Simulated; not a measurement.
## C4H9FO: molecular dynamics

- system: C4H9FO
- method: RKS revPBE-d3bjatm/6-31G*

The geometry comes from this level: PBE0-D4/def2-TZVP. Figures and captions count atoms from 1; the log counts them from 0 in places.

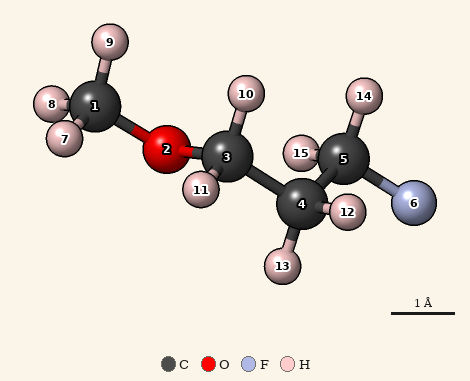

Figure 1. The structure as given in the input (ball-and-stick view, seen at a tilt; atoms are numbered from 1 in the order of the input).

Summary

- outcome: finished
- mean temperature over the second half: 170 K
- trajectory: 20 steps, 10 fs
- ensemble: nvt_nose_hoover
- temperature in the input: 300 K
- time step: 0.5 fs
- potential energy (last step): −9055.4955 eV
- mean-field energy (last step): −9054.7999 eV
- dispersion energy (last step): −0.6956 eV
- SCF solution under orbital rotations (last step): stable
- largest force (length of the vector) (last step): 2.087 eV/Å
- dipole moment (last step): 2.53 D
- hardware: 8 threads of Arm Neoverse V2, 23 GiB of memory available, shared host
- wall time: 15 s (CPU time 99 s)
- peak memory: 0.59 GiB

Notes

So short a trajectory is not equilibrated. The mean temperature stays far from the 300 K of the thermostat over the second half: the run isn't equilibrated.

Input file
```yaml
crystal:
  periodic: [false, false, false]
  atoms:
    - {symbol: C, position_ang: [0.372771, -2.313702, 0.059768]}
    - {symbol: O, position_ang: [-0.296490, -1.084212, 0.066239]}
    - {symbol: C, position_ang: [0.436713, -0.070172, -0.571700]}
    - {symbol: C, position_ang: [-0.355379, 1.215527, -0.528302]}
    - {symbol: C, position_ang: [-0.603492, 1.683852, 0.884273]}
    - {symbol: F, position_ang: [-1.278424, 2.893590, 0.866652]}
    - {symbol: H, position_ang: [0.562889, -2.662837, -0.964911]}
    - {symbol: H, position_ang: [-0.262872, -3.038940, 0.567883]}
    - {symbol: H, position_ang: [1.335128, -2.252114, 0.587165]}
    - {symbol: H, position_ang: [1.411247, 0.060351, -0.072230]}
    - {symbol: H, position_ang: [0.644390, -0.349888, -1.615523]}
    - {symbol: H, position_ang: [0.195986, 1.989246, -1.070859]}
    - {symbol: H, position_ang: [-1.312446, 1.073100, -1.037693]}
    - {symbol: H, position_ang: [0.340079, 1.838507, 1.419310]}
    - {symbol: H, position_ang: [-1.211899, 0.966989, 1.439428]}
basis:
  gaussian: {orbitals: "6-31G*"}
hamiltonian: {xc: {name: revPBE}, dispersion: d3bjatm}
md: {timestep: 0.5 fs, n_steps: 20, ensemble: nvt_nose_hoover, temperature: 300, initial_velocities: maxwell_boltzmann, seed: 406}
```

Run as:
```bash
dft run in.yaml --threads 8 --pin off --events-out ev --progress --plain --max-ram 18278MiB
```

Output
```
Functional definition: revPBE
  name "revPBE"
  cite "Zhang & Yang, Phys. Rev. Lett. 80, 890 (1998) doi:10.1103/PhysRevLett.80.890"
  cite "Perdew, Burke & Ernzerhof, Phys. Rev. Lett. 77, 3865 (1996) doi:10.1103/PhysRevLett.77.3865"
  parameter kappa = 1.245
  parameter beta = 0.06672455060314922
  exchange = pbe_x(kappa = kappa, mu = beta*pi^2/3)
  correlation = pbe_c(beta = beta)
1331 factors; their error is unknown
mean field evaluation 1: about -9047.2298 eV, gradient 5.8e1 eV
mean field evaluation 2: about -9039.0100 eV, gradient 8.3e1 eV
mean field evaluation 4: about -9055.0644 eV, gradient 4.6e0 eV
mean field evaluation 8: about -9055.0049 eV, gradient 3.9e-1 eV
mean field evaluation 16: about -9055.0052 eV, gradient 4.2e-5 eV
mean field -9055.00518483 eV, -332.7653028395 hartree, gradient 4.2e-5 eV, S^2 0.000000; 0 other end points of the search recorded, 0 dependent functions left out
the calculation of the forces begins
reference -9055.00521348 eV, -332.7653038924 hartree; 25, 25 occupied and 83, 83 virtual orbitals, 1331 factors
md step     0: t =     0.00 fs  T =   300.0 K  F+E_penalty+E_count = -9055.70422150 eV  E_kin = 0.504114 eV  conserved = -9055.20010751 eV  (27 SCF iters)
these checks for a lower state are left out or cut short: starts, cluster_reference, orbital_swaps, neighbouring_geometries, increment
1331 factors; their error is unknown
mean field -9055.01579153 eV, -332.7656926286 hartree, gradient 9.6e-6 eV, S^2 0.000000; 0 other end points of the search recorded, 0 dependent functions left out
[... from here on the field's lines of each further geometry are left out, up to the last ...]
md step     1: t =     0.50 fs  T =   305.5 K  F+E_penalty+E_count = -9055.71356724 eV  E_kin = 0.513350 eV  conserved = -9055.20021735 eV  (31 SCF iters)
md step     2: t =     1.00 fs  T =   293.5 K  F+E_penalty+E_count = -9055.69298706 eV  E_kin = 0.493130 eV  conserved = -9055.19985654 eV  (32 SCF iters)
md step     3: t =     1.50 fs  T =   266.8 K  F+E_penalty+E_count = -9055.64749143 eV  E_kin = 0.448297 eV  conserved = -9055.19919450 eV  (32 SCF iters)
md step     4: t =     2.00 fs  T =   231.3 K  F+E_penalty+E_count = -9055.58706869 eV  E_kin = 0.388651 eV  conserved = -9055.19841996 eV  (32 SCF iters)
md step     5: t =     2.50 fs  T =   194.0 K  F+E_penalty+E_count = -9055.52373363 eV  E_kin = 0.326048 eV  conserved = -9055.19769450 eV  (32 SCF iters)
md step     6: t =     3.00 fs  T =   161.7 K  F+E_penalty+E_count = -9055.46890090 eV  E_kin = 0.271781 eV  conserved = -9055.19713960 eV  (32 SCF iters)
md step     7: t =     3.50 fs  T =   139.6 K  F+E_penalty+E_count = -9055.43136822 eV  E_kin = 0.234566 eV  conserved = -9055.19683621 eV  (31 SCF iters)
md step     8: t =     4.00 fs  T =   130.4 K  F+E_penalty+E_count = -9055.41595773 eV  E_kin = 0.219183 eV  conserved = -9055.19682774 eV  (31 SCF iters)
md step     9: t =     4.50 fs  T =   134.3 K  F+E_penalty+E_count = -9055.42279894 eV  E_kin = 0.225759 eV  conserved = -9055.19711832 eV  (32 SCF iters)
md step    10: t =     5.00 fs  T =   148.6 K  F+E_penalty+E_count = -9055.44728730 eV  E_kin = 0.249732 eV  conserved = -9055.19766655 eV  (31 SCF iters)
md step    11: t =     5.50 fs  T =   168.2 K  F+E_penalty+E_count = -9055.48082422 eV  E_kin = 0.282607 eV  conserved = -9055.19837352 eV  (32 SCF iters)
md step    12: t =     6.00 fs  T =   186.6 K  F+E_penalty+E_count = -9055.51248371 eV  E_kin = 0.313618 eV  conserved = -9055.19907730 eV  (32 SCF iters)
md step    13: t =     6.50 fs  T =   197.8 K  F+E_penalty+E_count = -9055.53164180 eV  E_kin = 0.332352 eV  conserved = -9055.19956815 eV  (32 SCF iters)
md step    14: t =     7.00 fs  T =   197.6 K  F+E_penalty+E_count = -9055.53126878 eV  E_kin = 0.331981 eV  conserved = -9055.19964052 eV  (32 SCF iters)
md step    15: t =     7.50 fs  T =   185.8 K  F+E_penalty+E_count = -9055.51101770 eV  E_kin = 0.312261 eV  conserved = -9055.19918747 eV  (32 SCF iters)
md step    16: t =     8.00 fs  T =   167.1 K  F+E_penalty+E_count = -9055.47866752 eV  E_kin = 0.280874 eV  conserved = -9055.19830171 eV  (31 SCF iters)
md step    17: t =     8.50 fs  T =   149.8 K  F+E_penalty+E_count = -9055.44846854 eV  E_kin = 0.251746 eV  conserved = -9055.19730561 eV  (49 SCF iters)
md step    18: t =     9.00 fs  T =   142.9 K  F+E_penalty+E_count = -9055.43606496 eV  E_kin = 0.240082 eV  conserved = -9055.19664159 eV  (32 SCF iters)
md step    19: t =     9.50 fs  T =   152.3 K  F+E_penalty+E_count = -9055.45175119 eV  E_kin = 0.255851 eV  conserved = -9055.19664142 eV  (31 SCF iters)
the calculation of the forces begins
reference -9054.79991897 eV, -332.7577594583 hartree; 25, 25 occupied and 83, 83 virtual orbitals, 1331 factors
1331 factors; their error is unknown
mean field evaluation 192: about -9040.3462 eV, gradient 7.9e1 eV
mean field -9054.79989023 eV, -332.7577584021 hartree, gradient 1.0e-5 eV, S^2 0.000000; 1 other end points of the search recorded, 0 dependent functions left out
the calculation of the forces begins
reference -9054.79991897 eV, -332.7577594583 hartree; 25, 25 occupied and 83, 83 virtual orbitals, 1331 factors
md step    20: t =    10.00 fs  T =   177.9 K  F+E_penalty+E_count = -9055.49548450 eV  E_kin = 0.298999 eV  conserved = -9055.19732691 eV  (49 SCF iters)
```

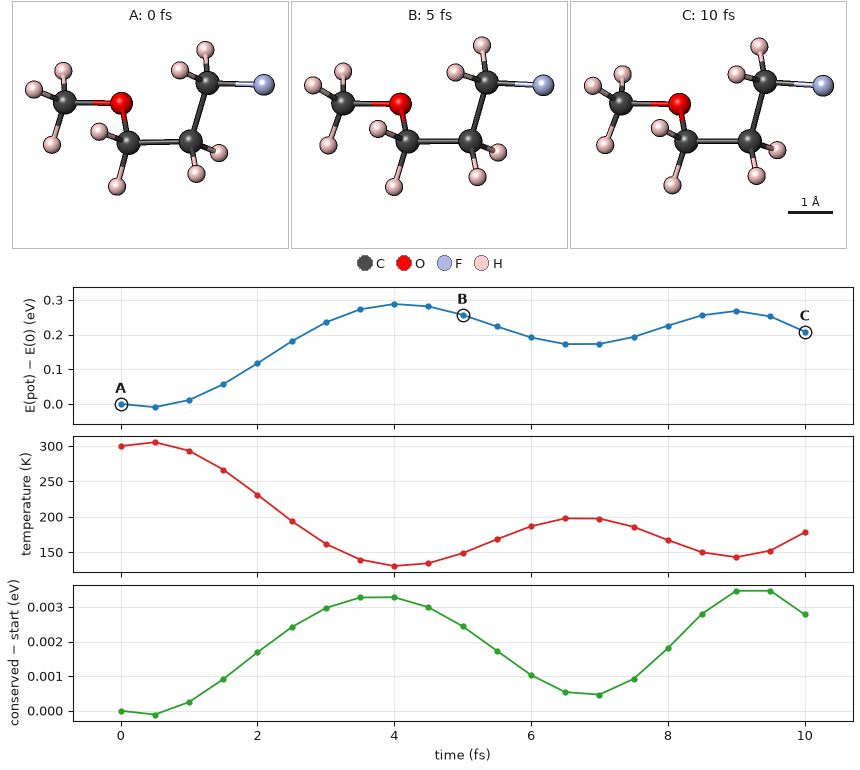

Figure 2. Frames of the molecular dynamics (ball-and-stick, seen at a tilt) above the curves, on which the letters mark them. The trajectory kept here has 21 frames over 10 fs. The temperature starts at 300 K, ranges from 130 to 305 K and averages 170 K over the second half. The potential energy ends 0.209 eV above its first value. The conserved quantity stays within 0.0036 eV. After an unweighted best fit of the last frame on the first, the root-mean-square displacement is 0.09 Å, and H15 has moved furthest (0.17 Å).

```
Total energy: -9055.49551324 eV, -332.7833220762 hartree
Atom 0 at     0.399740    -2.344718     0.041091 Å, force    -0.648857     0.685923    -0.353953 eV/Å
Atom 1 at    -0.318349    -1.113005     0.036261 Å, force    -0.621469    -0.563221     0.131659 eV/Å
Atom 2 at     0.426911    -0.087211    -0.541963 Å, force    -0.877223     1.064337    -0.990870 eV/Å
Atom 3 at    -0.366523     1.244062    -0.521575 Å, force     0.079078    -1.468260     0.830026 eV/Å
Atom 4 at    -0.555907     1.724308     0.930400 Å, force     0.283896     0.552137    -1.779918 eV/Å
Atom 5 at    -1.303343     2.903574     0.842148 Å, force    -0.017035     0.331780     0.550221 eV/Å
Atom 6 at     0.657736    -2.721958    -0.960097 Å, force     0.155182     0.155193    -0.349161 eV/Å
Atom 7 at    -0.285205    -3.026364     0.484735 Å, force    -0.743722    -1.112249     0.588557 eV/Å
Atom 8 at     1.276062    -2.280111     0.662704 Å, force     1.048398     0.045531     0.481312 eV/Å
Atom 9 at     1.324475     0.059896    -0.002719 Å, force     1.810725     0.238247     1.009816 eV/Å
Atom 10 at     0.724870    -0.346256    -1.562748 Å, force     0.040372    -0.087399    -0.649511 eV/Å
Atom 11 at     0.135519     1.989616    -1.132725 Å, force     0.374747     0.438776    -0.056874 eV/Å
Atom 12 at    -1.334928     1.061127    -0.973970 Å, force    -0.651193    -0.041288    -0.234191 eV/Å
Atom 13 at     0.435704     1.891347     1.349841 Å, force     0.465925     0.525415     0.413063 eV/Å
Atom 14 at    -1.053888     1.016490     1.563623 Å, force    -0.698824    -0.764921     0.409825 eV/Å
Dipole moment:     0.379222    -0.356053    -0.085168 e Å
```

Trajectory as extended XYZ (Å, eV, eV/Å), 7 of the 21 frames kept, from step=0 to step=20
```
15
Properties=species:S:1:pos:R:3:forces:R:3 step=0 time_fs=0.0 energy=-9055.70422 temperature=300.0
C     0.3728   -2.3137    0.0598    0.1569  -0.1898  -0.0204
O    -0.2965   -1.0842    0.0662   -0.8772   0.0901   0.4099
C     0.4367   -0.0702   -0.5717    0.2719   0.0335  -0.2133
C    -0.3554    1.2155   -0.5283   -0.0094   0.0114  -0.1057
C    -0.6035    1.6839    0.8843    0.0001  -0.0156   0.1971
F    -1.2784    2.8936    0.8667   -0.4172   0.7348  -0.0455
H     0.5629   -2.6628   -0.9649    0.1119  -0.1830  -0.3825
H    -0.2629   -3.0389    0.5679   -0.2470  -0.2549   0.1906
H     1.3351   -2.2521    0.5872    0.3960  -0.0337   0.1885
H     1.4112    0.0604   -0.0722    0.3796   0.0838   0.1383
H     0.6444   -0.3499   -1.6155    0.1272  -0.0815  -0.4048
H     0.1960    1.9892   -1.0709    0.1715   0.2647  -0.1802
H    -1.3124    1.0731   -1.0377   -0.3166  -0.0346  -0.1715
H     0.3401    1.8385    1.4193    0.3994  -0.0627   0.1996
H    -1.2119    0.9670    1.4394   -0.1472  -0.3626   0.1997
15
Properties=species:S:1:pos:R:3:forces:R:3 step=3 time_fs=1.5 energy=-9055.64749 temperature=266.8
C     0.3783   -2.3127    0.0521   -0.1964  -1.1241   1.0775
O    -0.2952   -1.0859    0.0597   -1.0846  -0.2894   0.4959
C     0.4241   -0.0798   -0.5643    1.8903   0.7651  -0.1813
C    -0.3538    1.2234   -0.5235   -0.4991  -0.2604  -0.6893
C    -0.5986    1.6932    0.8885    0.0980  -0.6225   0.8079
F    -1.2814    2.8927    0.8621   -0.3506   0.7822   0.0772
H     0.5613   -2.6889   -0.9678    0.2317   0.0143  -0.2559
H    -0.2941   -3.0660    0.5699    0.5498   0.6362  -0.3612
H     1.3415   -2.2476    0.6308   -0.2473  -0.1238  -0.3620
H     1.4410    0.0734   -0.0347   -0.7861  -0.1595  -0.4908
H     0.6613   -0.3548   -1.6178    0.0274   0.0363  -0.0073
H     0.1845    1.9987   -1.1033    0.0385  -0.0595   0.1716
H    -1.3250    1.0624   -1.0420    0.1268   0.0948   0.1496
H     0.3760    1.8294    1.4106   -0.1231   0.0719  -0.0045
H    -1.2015    0.9601    1.4906    0.3247   0.2385  -0.4275
15
Properties=species:S:1:pos:R:3:forces:R:3 step=7 time_fs=3.5 energy=-9055.43137 temperature=139.6
C     0.3850   -2.3147    0.0450   -0.3628  -1.6505   1.4920
O    -0.2958   -1.0888    0.0521   -1.2581  -0.7729   0.5773
C     0.4127   -0.0904   -0.5551    2.9172   1.5534  -0.5406
C    -0.3532    1.2331   -0.5192   -0.8459  -0.6127  -1.1411
C    -0.5916    1.7038    0.8965    0.4342  -0.9849   1.0656
F    -1.2859    2.8928    0.8563   -0.2532   0.7835   0.2452
H     0.5670   -2.7221   -0.9787    0.2845   0.3389   0.1523
H    -0.3169   -3.0803    0.5605    0.9345   1.0147  -0.5652
H     1.3409   -2.2458    0.6757   -0.6586  -0.1890  -0.8349
H     1.4539    0.0852   -0.0015   -1.3138  -0.3366  -0.7853
H     0.6843   -0.3597   -1.6199   -0.1235   0.1504   0.4207
H     0.1700    2.0085   -1.1396   -0.0785  -0.3637   0.5522
H    -1.3368    1.0516   -1.0421    0.4406   0.2166   0.3978
H     0.4184    1.8202    1.3985   -0.6387   0.2577  -0.1603
H    -1.1766    0.9596    1.5435    0.5220   0.5951  -0.8758
15
Properties=species:S:1:pos:R:3:forces:R:3 step=10 time_fs=5.0 energy=-9055.44729 temperature=148.6
C     0.3894   -2.3195    0.0427   -0.3770  -1.3996   1.1091
O    -0.2982   -1.0922    0.0473   -1.3164  -1.0047   0.5850
C     0.4101   -0.0952   -0.5493    2.8421   1.9083  -0.7832
C    -0.3545    1.2391   -0.5182   -0.8240  -0.9333  -0.9874
C    -0.5855    1.7098    0.9046    0.6707  -0.8407   0.6357
F    -1.2896    2.8940    0.8522   -0.1904   0.7528   0.3618
H     0.5783   -2.7393   -0.9841    0.2847   0.5053   0.3573
H    -0.3117   -3.0669    0.5399    0.6573   0.6583  -0.3238
H     1.3251   -2.2490    0.6897   -0.4643  -0.1831  -0.8146
H     1.4321    0.0860    0.0046   -1.0307  -0.3305  -0.6355
H     0.6989   -0.3599   -1.6121   -0.1810   0.1539   0.4218
H     0.1576    2.0076   -1.1541   -0.0178  -0.3240   0.6092
H    -1.3355    1.0486   -1.0329    0.3070   0.2177   0.3586
H     0.4355    1.8193    1.3859   -0.6569   0.4008  -0.1084
H    -1.1455    0.9731    1.5625    0.2967   0.4188  -0.7857
15
Properties=species:S:1:pos:R:3:forces:R:3 step=13 time_fs=6.5 energy=-9055.53164 temperature=197.8
C     0.3930   -2.3267    0.0423   -0.2763  -0.5689   0.2838
O    -0.3024   -1.0969    0.0433   -1.2771  -1.0568   0.5233
C     0.4126   -0.0966   -0.5448    1.9470   1.9541  -0.9797
C    -0.3572    1.2435   -0.5190   -0.5835  -1.2694  -0.4279
C    -0.5783    1.7143    0.9138    0.8139  -0.3430  -0.2727
F    -1.2936    2.8960    0.8486   -0.1364   0.6854   0.4592
H     0.5957   -2.7459   -0.9822    0.2708   0.5317   0.3356
H    -0.2932   -3.0401    0.5128   -0.0944  -0.2067   0.2112
H     1.3000   -2.2561    0.6867    0.1179  -0.1286  -0.4486
H     1.3891    0.0799   -0.0024   -0.1464  -0.1836  -0.1423
H     0.7097   -0.3570   -1.5957   -0.1609   0.0898   0.1304
H     0.1450    2.0001   -1.1557    0.1585  -0.0609   0.4467
H    -1.3281    1.0501   -1.0163   -0.1007   0.1373   0.1507
H     0.4391    1.8271    1.3711   -0.3493   0.5261   0.0654
H    -1.1084    0.9951    1.5651   -0.1832  -0.1064  -0.3351
15
Properties=species:S:1:pos:R:3:forces:R:3 step=17 time_fs=8.5 energy=-9055.44847 temperature=149.8
C     0.3972   -2.3376    0.0423   -0.2432   0.6815  -0.6998
O    -0.3106   -1.1053    0.0389   -1.0004  -0.8489   0.3318
C     0.4207   -0.0931   -0.5418   -0.1547   1.5216  -1.2448
C    -0.3623    1.2457   -0.5210   -0.1192  -1.5625   0.5027
C    -0.5663    1.7196    0.9250    0.6975   0.4591  -1.5760
F    -1.2991    2.8999    0.8445   -0.0689   0.5154   0.5395
H     0.6279   -2.7376   -0.9698    0.2255   0.3564  -0.0187
H    -0.2752   -3.0152    0.4860   -1.0775  -1.3373   0.8411
H     1.2735   -2.2695    0.6702    1.0049  -0.0117   0.2754
H     1.3328    0.0668   -0.0131    1.5617   0.1530   0.8549
H     0.7191   -0.3505   -1.5714   -0.0413  -0.0397  -0.4441
H     0.1344    1.9895   -1.1443    0.3956   0.3702   0.0802
H    -1.3234    1.0563   -0.9901   -0.6655  -0.0089  -0.1750
H     0.4342    1.8553    1.3545    0.2720   0.6048   0.3423
H    -1.0671    1.0181    1.5599   -0.7866  -0.8530   0.3906
15
Properties=species:S:1:pos:R:3:forces:R:3 step=20 time_fs=10.0 energy=-9055.49548 temperature=177.9
C     0.3997   -2.3447    0.0411   -0.6489   0.6859  -0.3540
O    -0.3183   -1.1130    0.0363   -0.6215  -0.5632   0.1317
C     0.4269   -0.0872   -0.5420   -0.8772   1.0643  -0.9909
C    -0.3665    1.2441   -0.5216    0.0791  -1.4683   0.8300
C    -0.5559    1.7243    0.9304    0.2839   0.5521  -1.7799
F    -1.3033    2.9036    0.8421   -0.0170   0.3318   0.5502
H     0.6577   -2.7220   -0.9601    0.1552   0.1552  -0.3492
H    -0.2852   -3.0264    0.4847   -0.7437  -1.1122   0.5886
H     1.2761   -2.2801    0.6627    1.0484   0.0455   0.4813
H     1.3245    0.0599   -0.0027    1.8107   0.2382   1.0098
H     0.7249   -0.3463   -1.5627    0.0404  -0.0874  -0.6495
H     0.1355    1.9896   -1.1327    0.3747   0.4388  -0.0569
H    -1.3349    1.0611   -0.9740   -0.6512  -0.0413  -0.2342
H     0.4357    1.8913    1.3498    0.4659   0.5254   0.4131
H    -1.0539    1.0165    1.5636   -0.6988  -0.7649   0.4098
```
